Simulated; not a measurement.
# HfRh₃: electron bands

HfRh₃ (space group Pm3̄m, No. 221); a = 3.911 Å. The plot shows bands computed with LDA (a plane-wave cutoff of 420 eV and 10 × 10 × 10 k-points). Dots are the computed points. Zero is the Fermi level.

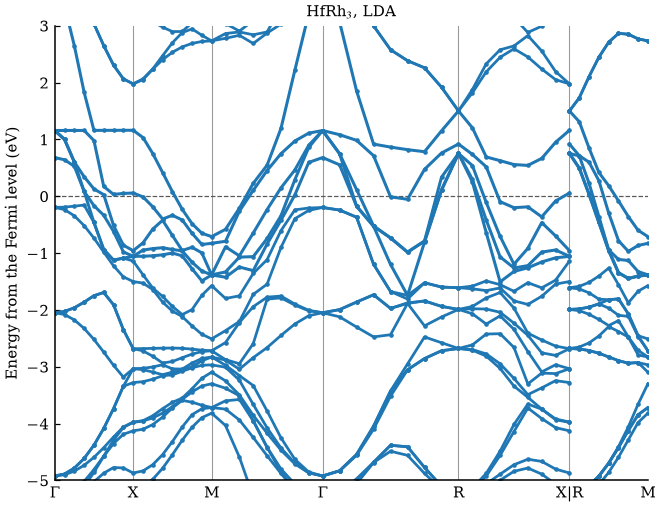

There is no gap: five bands pass through the Fermi level on the path. The lowest of them runs from −1.74 eV between R and Γ (about 38 % of the way from R) to 0.75 eV at R. Another, higher up, runs from −1.45 eV between M and R (about 25 % of the way from M) to 1.16 eV at Γ. Spin–orbit coupling is left out; with Hf in the crystal it would split and shift some of these bands, gaps included.

Run time: 6.1 s on 4 threads of Intel Xeon Platinum 8488C (Sapphire Rapids), shared host (SCF, states at listed k-points, bands and DOS, LDA, HfRh3, 4 atoms, k-mesh 10×10×10, cutoff 420 eV, dense mesh 12×12×12).
